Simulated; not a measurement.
# Atoms in Na₂MoO₄

Na₂MoO₄ in the cubic space group Fd3̄m, with a = 9.215 Å. Cell and atoms were relaxed with PBE.

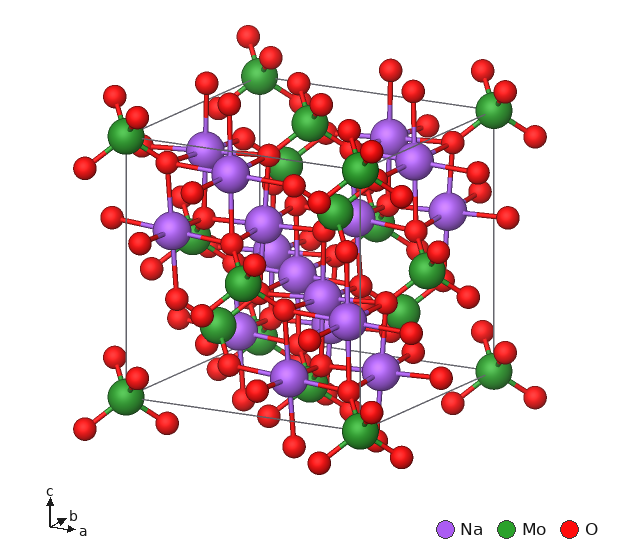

Thin lines mark the conventional cell. Atoms beyond the cell are drawn where they complete the neighbours of those inside.

## Questions

1. By how many O atoms is Na surrounded, and in which shape?
2. By how many O atoms is Mo surrounded, and in which shape?
3. And seen from O: to which atoms is it bound?

## Answers

1. Six O, at the corners of an octahedron, 2.43 Å away.
2. Four O, at the corners of a regular tetrahedron, 1.79 Å away.
3. To one Mo and three Na.

Measured cost: 49 s on 1 thread of Arm Neoverse V1, shared host (cell relaxation, PBE, Na2MoO4, 14 atoms, k-mesh 5×5×5, cutoff 420 eV).
